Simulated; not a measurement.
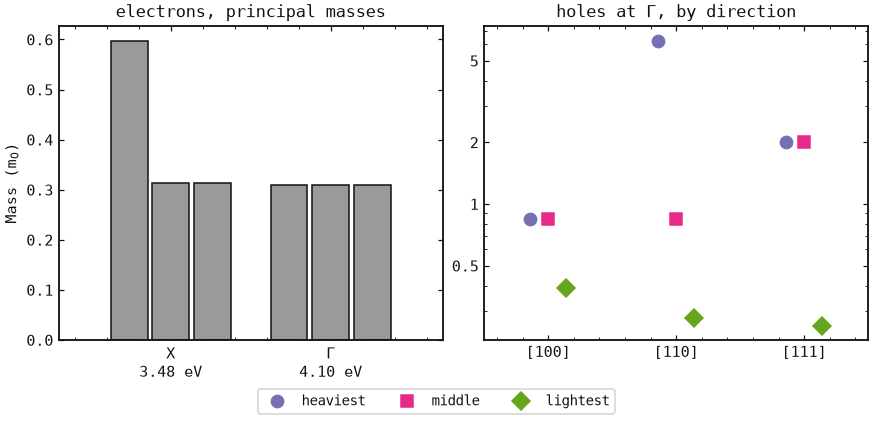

Effective masses at the band extrema of antifluorite-type Li2Se, space group Fm-3m (No. 225), 3 atoms in the primitive cell, in a cell relaxed beforehand (cubic a = 5.987 Å), in units of the free-electron mass, from finite differences of the levels. Left, the three principal masses of each conduction valley, with its energy above the valence top; right, the masses of the bands that meet at the valence top.

Method: r2SCAN, built-in PAW set, no spin polarisation, no spin-orbit coupling, 8×8×8 k mesh, 500 eV cutoff, fixed occupations.

### What are the masses of the lowest valley?

It lies at X, 3.48 eV above the valence top, with one mass of 0.597 and two of 0.313. Its 3 equivalent valleys give a density-of-states mass N^(2/3) (m1 m2 m3)^(1/3) = 0.807, and averaged over them a conductivity mass 3/(1/m1 + 1/m2 + 1/m3) = 0.372.

### How do the hole masses depend on direction?

Along [100] 0.845, 0.845 and 0.391; along [110] 6.27, 0.845 and 0.279; along [111] 2, 2 and 0.255.

```csv
valley,energy (eV),valleys,m1,m2,m3
X,3.48,3,0.597,0.313,0.313
Γ,4.10,1,0.309,0.309,0.309
```

Spin-orbit coupling is left out, which matters for Se. The PAW data sets were made with another functional. LDA, GGA and most meta-GGA functionals understate gaps. Without spin-orbit coupling the bands that meet at the top aren't the heavy and light holes of experiment. An understated gap makes light masses too light.

Time and hardware: the run behind this (3 atoms in its input, 3 SCF iterations) took 4.1 s (wall time) on one thread of Intel Xeon 6975P-C (Granite Rapids), with a peak memory of 0.43 GiB. Launch command: `dft run input.yaml --threads 1 --pin off --max-ram 3072MiB --backend cpu --events-out ev --progress --plain --runs-dir out`. The host was shared, so the time is rough. The program was a development build.
